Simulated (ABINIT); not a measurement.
# LiHF₂: electron bands

LiHF₂, trigonal, space group R3̄m (No. 166), a = 2.934 Å and c = 13.100 Å. The bands below were calculated in ABINIT with the LDA functional (a plane-wave cutoff of 980 eV). Dots are the computed points. Zero is the top of the valence band.

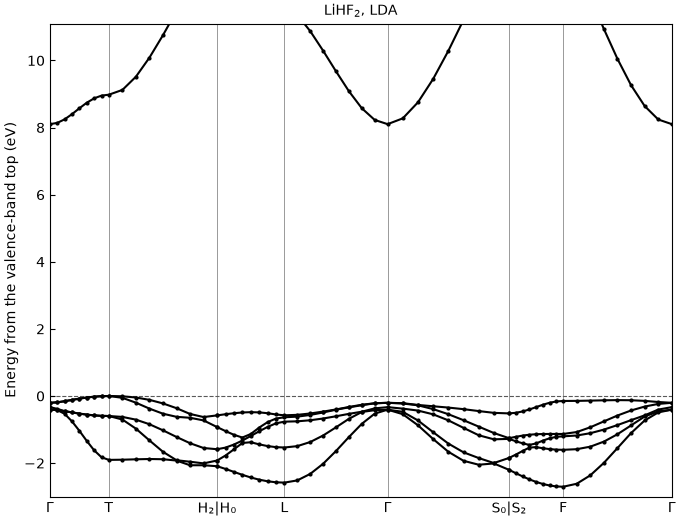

Along this path the valence-band top lies at T and the conduction-band bottom at Γ. That makes an indirect gap of 8.10 eV. Vertical transitions start at 8.31 eV, at Γ. The top valence bands (5 of them) reach down to −2.7 eV. Gaps from LDA tend to fall short of measured ones, often by a third or more. Whether LiHF₂ takes this structure at room conditions isn't tested here.

```
point  highest filled (eV)  lowest empty (eV)  difference (eV)
    Γ                −0.20               8.10             8.31
    T                 0.00               8.98             8.98
   H₂                −0.58              13.84            14.41
   H₀                −0.58              13.84            14.41
    L                −0.58              11.57            12.15
   S₀                −0.52              14.04            14.56
   S₂                −0.52              14.04            14.56
    F                −0.15              13.45            13.59
```

Some of these levels lie outside the frame of the plot.

Measured cost of this study's runs, whether or not they are used above (ABINIT, LDA, LiHF2, 4 atoms, cutoff 36 Ha), all on 4 MPI ranks of Intel Xeon Platinum 8488C (Sapphire Rapids), shared host:

| run | k-mesh | wall time |
| --- | --- | --- |
| SCF | 8×8×8 | 25 s |
| bands | – | 10 s |

Each time is that of one step. Some steps read the files of earlier runs, which need not all be listed here.
